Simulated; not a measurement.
**WClF₅: a spread of methods and bases**

Aim: run WClF₅ under a spread of inputs, and see what each costs and gives.

The runs use an electronic-structure code, Gaussian basis; the settings change from run to run.

## (1) The molecule

The structure was relaxed beforehand with PBE0-D4 in a triple-zeta def2 set. W takes a core potential in def2 sets; no spin-orbit term is included.

SMILES `[F][W]([F])([F])([F])([F])[Cl]`, 7 atoms, charge 0, spin multiplicity 1.

Atoms are counted from 1 here; the program's logs count them from 0.

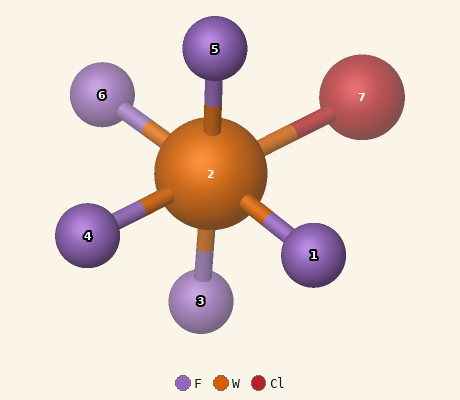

The geometry (fluorine purple, tungsten orange, chlorine red); atoms are numbered from 1 in the order of the file.

Geometry (Å):

```
F    -1.0453    0.7506   -1.3049
W     0.0335    0.0136   -0.0150
F     0.7448   -1.1289   -1.2638
F     1.3329    1.2418   -0.4621
F    -0.6170    1.2134    1.2131
F     1.1730   -0.6657    1.2541
Cl   -1.5607   -1.4928    0.5329
```

## (2) wB97M-V/def2-TZVP

Set apart from the defaults: multiplicity 3, atoms shaken by 0.15 Å, a grid of angular degree 23, relativity set to scalar.

The input, in.yaml:

```yaml
crystal:
  periodic: [false, false, false]
  atoms:
    - {symbol: F, position_ang: [-0.983881, 0.638216, -1.034170]}
    - {symbol: W, position_ang: [0.128602, -0.209766, 0.322611]}
    - {symbol: F, position_ang: [0.640370, -1.226741, -1.250970]}
    - {symbol: F, position_ang: [1.250832, 1.341960, -0.346181]}
    - {symbol: F, position_ang: [-0.622559, 1.034945, 1.288714]}
    - {symbol: F, position_ang: [0.977217, -0.643176, 1.260723]}
    - {symbol: Cl, position_ang: [-1.726032, -1.443268, 0.601402]}
basis:
  gaussian: {orbitals: def2-TZVP, final_grid: {core_spheres: 8, valence_spheres: 7, degree: 23}}
magnetization: {spin_polarized: true, initial_magnetization: 2}
hamiltonian: {xc: {name: wB97M-V}, pseudopotentials: {relativity: scalar}}
output: {forces: true}
```

The run is started by

```
> dft run in.yaml --threads 4 --pin off --events-out ev --progress --plain --max-ram 11315MiB
```

The log of the run:

```text
Functional definition: wB97M-V
  name "wB97M-V"
  cite "Mardirossian & Head-Gordon, J. Chem. Phys. 144, 214110 (2016) doi:10.1063/1.4952647"
  cite "Becke, J. Chem. Phys. 107, 8554 (1997) doi:10.1063/1.475007"
  cite "Vydrov & Van Voorhis, J. Chem. Phys. 133, 244103 (2010) doi:10.1063/1.3521275"
  # Of w^i u^j: cxij and so on, Table III.
  parameter omega = 0.3/bohr
  parameter cx = 0.15
  parameter cx01 = 1.007
  parameter cx10 = 0.259
  parameter css00 = 0.443
  parameter css04 = -1.437
  parameter css10 = -4.535
  parameter css20 = -3.390
  parameter css43 = 4.278
  parameter cos00 = 1.000
  parameter cos10 = 1.358
  parameter cos20 = 2.924
  parameter cos21 = -8.812
  parameter cos60 = -1.390
  parameter cos61 = 9.142
  parameter b = 6.0
  parameter c = 0.01
  gx(w, u) = 1 - cx + cx01*u + cx10*w
  gss(w, u) = css00 + css04*u^4 + css10*w + css20*w^2 + css43*w^4*u^3
  gos(w, u) = cos00 + cos10*w + (cos20 + cos21*u)*w^2 + (cos60 + cos61*u)*w^6
  exchange = spin_sum(e_x_unif_sr(omega)*gx(b97_w, b97_u_x)) + cx*exact_x_sr(omega) + exact_x_lr(omega)
  correlation = spin_sum(e_c_pw_mod_same_spin*gss(b97_w, b97_u_same))
      + integral(e_c_pw_mod_opposite_spin*gos(b97_w_opposite, b97_u_opposite)) + vv10(b, c)
1411 factors; their error is unknown
247 factors; integrals over basis functions are off by at most 2.5e-5 eV
mean field evaluation 1: about -27959.9069 eV, gradient 5.6e1 eV
mean field evaluation 2: about -27935.9820 eV, gradient 1.1e2 eV
mean field evaluation 4: about -27970.0703 eV, gradient 5.9e0 eV
mean field evaluation 8: about -27970.2997 eV, gradient 8.2e-1 eV
mean field evaluation 16: about -27970.3893 eV, gradient 5.4e-2 eV
mean field evaluation 32: about -27970.3896 eV, gradient 1.3e-3 eV
mean field evaluation 64: about -27969.9454 eV, gradient 5.8e0 eV
mean field -27970.38957680 eV, -1027.8928579365 hartree, gradient 1.8e-5 eV, S^2 2.010958; 6 other end points of the search recorded, 0 dependent functions left out
the calculation of the forces begins
reference -27970.38963005 eV, -1027.8928598932 hartree; 39, 37 occupied and 193, 195 virtual orbitals, 1411 factors
Total energy: -27970.38963005 eV, -1027.8928598932 hartree
Relativity: scalar
Atom 0 at    -0.983881     0.638216    -1.034170 Å, force    -2.587410     1.138779    -2.391355 eV/Å
Atom 1 at     0.128602    -0.209766     0.322611 Å, force   -34.225724    19.017084   -48.678940 eV/Å
Atom 2 at     0.640370    -1.226741    -1.250970 Å, force     0.232726    -0.250226     0.668796 eV/Å
Atom 3 at     1.250832     1.341960    -0.346181 Å, force    -0.624040    -1.516364     0.499193 eV/Å
Atom 4 at    -0.622559     1.034945     1.288714 Å, force    -2.779007     4.410190     4.139520 eV/Å
Atom 5 at     0.977217    -0.643176     1.260723 Å, force    41.931478   -21.642122    45.904041 eV/Å
Atom 6 at    -1.726032    -1.443268     0.601402 Å, force    -1.948025    -1.157340    -0.141255 eV/Å
Dipole moment:    -0.014792    -0.618656     0.882985 e Å
```

It took 20 s on 4 threads of AMD EPYC 9R45, shared host; peak memory 1.6 GiB.

Largest force 65.832 eV/Å, dipole 5.18 D, ⟨S²⟩ 2.011.

## (3) SPW92/def2-TZVP

Set apart from the defaults: atoms shaken by 0.08 Å, a point charge of -1.00 e beside it.

The input, in.yaml:

```yaml
crystal:
  periodic: [false, false, false]
  atoms:
    - {symbol: F, position_ang: [-0.999054, 0.733256, -1.404584]}
    - {symbol: W, position_ang: [-0.100211, 0.019695, -0.020820]}
    - {symbol: F, position_ang: [0.657700, -1.091520, -1.203002]}
    - {symbol: F, position_ang: [1.383850, 1.234095, -0.512054]}
    - {symbol: F, position_ang: [-0.615252, 1.192030, 1.248343]}
    - {symbol: F, position_ang: [1.048231, -0.613342, 1.166931]}
    - {symbol: Cl, position_ang: [-1.617503, -1.656321, 0.647187]}
basis:
  gaussian: {orbitals: def2-TZVP, point_charges: [{charge: -1.00, position_ang: [6.209, -0.503, 0.605]}]}
hamiltonian: {xc: {name: SPW92}}
output: {forces: true}
```

Same command.

The log of the run:

```text
Functional definition: SPW92
  name "SPW92"
  cite "Dirac, Proc. Camb. Phil. Soc. 26, 376 (1930) doi:10.1017/S0305004100016108"
  cite "Slater, Phys. Rev. 81, 385 (1951) doi:10.1103/PhysRev.81.385"
  cite "Perdew & Wang, Phys. Rev. B 45, 13244 (1992) doi:10.1103/PhysRevB.45.13244"
  exchange = slater_x
  correlation = pw_c
1360 factors; their error is unknown
mean field evaluation 1: about -27807.0612 eV, gradient 8.6e1 eV
mean field evaluation 2: about -27500.2931 eV, gradient 3.7e2 eV
mean field evaluation 4: about -27817.3034 eV, gradient 2.9e1 eV
mean field evaluation 8: about -27818.4083 eV, gradient 1.2e0 eV
mean field evaluation 16: about -27818.4030 eV, gradient 1.1e-2 eV
mean field -27818.40299431 eV, -1022.3074540501 hartree, gradient 2.8e-5 eV, S^2 0.000000; 0 other end points of the search recorded, 0 dependent functions left out
the calculation of the forces begins
reference -27818.40303380 eV, -1022.3074555013 hartree; 38, 38 occupied and 194, 194 virtual orbitals, 1360 factors
Total energy: -27818.40303380 eV, -1022.3074555013 hartree
Atom 0 at    -0.999054     0.733256    -1.404584 Å, force    -1.368346     0.787842    -0.974822 eV/Å
Atom 1 at    -0.100211     0.019695    -0.020820 Å, force     2.217744     0.612239    -0.414564 eV/Å
Atom 2 at     0.657700    -1.091520    -1.203002 Å, force     0.438955    -1.304577    -1.164938 eV/Å
Atom 3 at     1.383850     1.234095    -0.512054 Å, force    -2.446041    -1.421609     0.751198 eV/Å
Atom 4 at    -0.615252     1.192030     1.248343 Å, force    -0.891855     1.086814     0.687566 eV/Å
Atom 5 at     1.048231    -0.613342     1.166931 Å, force     1.492955    -0.940222     1.671640 eV/Å
Atom 6 at    -1.617503    -1.656321     0.647187 Å, force     0.556120     1.195068    -0.565247 eV/Å
Dipole moment:    -0.095086    -0.117798     0.085513 e Å
```

Wall time 0.9 s (4 threads of AMD EPYC 9R45, shared host).

Largest force 2.927 eV/Å, dipole 0.84 D.

## (4) PBE/def2-mTZVPP

Options: finite nuclei, a point charge of 2.00 e beside it.

The input, in.yaml:

```yaml
crystal:
  periodic: [false, false, false]
  atoms:
    - {symbol: F, position_ang: [-1.045332, 0.750620, -1.304944]}
    - {symbol: W, position_ang: [0.033462, 0.013648, -0.015026]}
    - {symbol: F, position_ang: [0.744822, -1.128916, -1.263756]}
    - {symbol: F, position_ang: [1.332933, 1.241752, -0.462071]}
    - {symbol: F, position_ang: [-0.617050, 1.213360, 1.213112]}
    - {symbol: F, position_ang: [1.173020, -0.665673, 1.254118]}
    - {symbol: Cl, position_ang: [-1.560654, -1.492791, 0.532868]}
basis:
  gaussian: {orbitals: def2-mTZVPP, nuclear_model: gaussian, point_charges: [{charge: 2.00, position_ang: [4.051, -0.490, 0.265]}]}
hamiltonian: {xc: {name: PBE}}
output: {forces: true}
```

Same command.

The log of the run:

```text
Functional definition: PBE
  name "PBE"
  cite "Perdew, Burke & Ernzerhof, Phys. Rev. Lett. 77, 3865 (1996) doi:10.1103/PhysRevLett.77.3865"
  parent pbe
  parameter kappa = 0.804
  parameter beta = 0.06672455060314922
  exchange = pbe_x(kappa = kappa, mu = beta*pi^2/3)
  correlation = pbe_c(beta = beta)
1364 factors; their error is unknown
mean field evaluation 1: about -27919.7838 eV, gradient 8.7e1 eV
mean field evaluation 2: about -27772.5802 eV, gradient 3.2e2 eV
mean field evaluation 4: about -27928.1730 eV, gradient 3.7e1 eV
mean field evaluation 8: about -27930.8408 eV, gradient 1.6e0 eV
mean field evaluation 16: about -27930.8366 eV, gradient 5.4e-2 eV
mean field -27930.83659464 eV, -1026.4393126521 hartree, gradient 6.4e-5 eV, S^2 0.000000; 0 other end points of the search recorded, 0 dependent functions left out
the calculation of the forces begins
reference -27930.83663493 eV, -1026.4393141328 hartree; 38, 38 occupied and 145, 145 virtual orbitals, 1364 factors
Total energy: -27930.83663493 eV, -1026.4393141328 hartree
Atom 0 at    -1.045332     0.750620    -1.304944 Å, force    -0.046686     0.233799    -0.389182 eV/Å
Atom 1 at     0.033462     0.013648    -0.015026 Å, force    -6.276611     0.148895    -0.553330 eV/Å
Atom 2 at     0.744822    -1.128916    -1.263756 Å, force     1.435366    -1.136081    -1.145584 eV/Å
Atom 3 at     1.332933     1.241752    -0.462071 Å, force     2.610924     1.232744    -0.407034 eV/Å
Atom 4 at    -0.617050     1.213360     1.213112 Å, force     0.044288     0.504266     0.556920 eV/Å
Atom 5 at     1.173020    -0.665673     1.254118 Å, force     3.182308    -1.062132     1.810562 eV/Å
Atom 6 at    -1.560654    -1.492791     0.532868 Å, force     0.082256    -0.089211     0.060557 eV/Å
Dipole moment:    -1.146052    -0.141673     0.019916 e Å
```

Wall time 1.1 s (4 threads of AMD EPYC 9R45, shared host).

Largest force 6.303 eV/Å, dipole 5.55 D.

## (5) CAM-B3LYP/def2-SVP

Options: unrestricted orbitals, coordinates scaled by 1.25, high accuracy.

The input, in.yaml:

```yaml
crystal:
  periodic: [false, false, false]
  atoms:
    - {symbol: F, position_ang: [-1.306664, 0.938275, -1.631180]}
    - {symbol: W, position_ang: [0.041827, 0.017060, -0.018783]}
    - {symbol: F, position_ang: [0.931027, -1.411145, -1.579695]}
    - {symbol: F, position_ang: [1.666166, 1.552190, -0.577589]}
    - {symbol: F, position_ang: [-0.771313, 1.516700, 1.516390]}
    - {symbol: F, position_ang: [1.466274, -0.832092, 1.567648]}
    - {symbol: Cl, position_ang: [-1.950818, -1.865988, 0.666084]}
basis:
  gaussian: {orbitals: def2-SVP}
magnetization: {spin_polarized: true, initial_magnetization: 0}
hamiltonian: {xc: {name: CAM-B3LYP}}
accuracy: high
output: {forces: true}
```

Same command.

The log of the run:

```text
Functional definition: CAM-B3LYP
  name "CAM-B3LYP"
  cite "Yanai, Tew & Handy, Chem. Phys. Lett. 393, 51 (2004) doi:10.1016/j.cplett.2004.06.011"
  cite "Iikura, Tsuneda, Yanai & Hirao, J. Chem. Phys. 115, 3540 (2001) doi:10.1063/1.1383587"
  cite "Becke, Phys. Rev. A 38, 3098 (1988) doi:10.1103/PhysRevA.38.3098"
  cite "Lee, Yang & Parr, Phys. Rev. B 37, 785 (1988) doi:10.1103/PhysRevB.37.785"
  cite "Vosko, Wilk & Nusair, Can. J. Phys. 58, 1200 (1980) doi:10.1139/p80-159"
  parameter alpha = 0.19
  parameter beta = 0.46
  parameter omega = 0.33/bohr
  parameter ac = 0.81
  # Exact exchange under (alpha + beta erf(omega r))/r, Becke's under what is left of 1/r.
  exchange = (1 - alpha - beta)*b88_x + beta*b88_x_sr(omega) + alpha*exact_x + beta*exact_x_lr(omega)
  correlation = (1 - ac)*vwn5_c + ac*lyp_c
2500 factors; integrals over basis functions are off by at most 6.4e-9 eV
509 factors; integrals over basis functions are off by at most 1.6e-9 eV
mean field evaluation 1: about -27872.7382 eV, gradient 7.8e1 eV
mean field evaluation 2: about -27410.0449 eV, gradient 3.0e2 eV
mean field evaluation 4: about -27903.8111 eV, gradient 3.1e1 eV
mean field evaluation 8: about -27908.1499 eV, gradient 9.5e0 eV
mean field evaluation 16: about -27908.7126 eV, gradient 4.8e-2 eV
mean field evaluation 32: about -27908.7127 eV, gradient 1.8e-6 eV
mean field -27908.71268802 eV, -1025.6262740798 hartree, gradient 9.8e-8 eV, S^2 0.000000; 3 other end points of the search recorded, 0 dependent functions left out
the calculation of the forces begins
reference -27908.71271241 eV, -1025.6262749762 hartree; 38, 38 occupied and 82, 82 virtual orbitals, 2500 factors
Total energy: -27908.71271241 eV, -1025.6262749762 hartree
Atom 0 at    -1.306664     0.938275    -1.631180 Å, force     3.698963    -2.596613     4.488746 eV/Å
Atom 1 at     0.041827     0.017060    -0.018783 Å, force     1.709740     1.615586    -0.587395 eV/Å
Atom 2 at     0.931027    -1.411145    -1.579695 Å, force    -2.510120     3.922535     4.345882 eV/Å
Atom 3 at     1.666166     1.552190    -0.577589 Å, force    -4.296038    -4.060095     1.477894 eV/Å
Atom 4 at    -0.771313     1.516700     1.516390 Å, force     2.213508    -4.201607    -4.245090 eV/Å
Atom 5 at     1.466274    -0.832092     1.567648 Å, force    -3.995315     2.315779    -4.387303 eV/Å
Atom 6 at    -1.950818    -1.865988     0.666084 Å, force     3.179262     3.004416    -1.092734 eV/Å
Dipole moment:    -0.304898    -0.288121     0.104792 e Å
```

Wall time 9 s (4 threads of AMD EPYC 9R45, shared host); peak memory 1.1 GiB.

Largest force 6.370 eV/Å, dipole 2.08 D, ⟨S²⟩ 0.000.

(Part 1 of 2 ends here.)
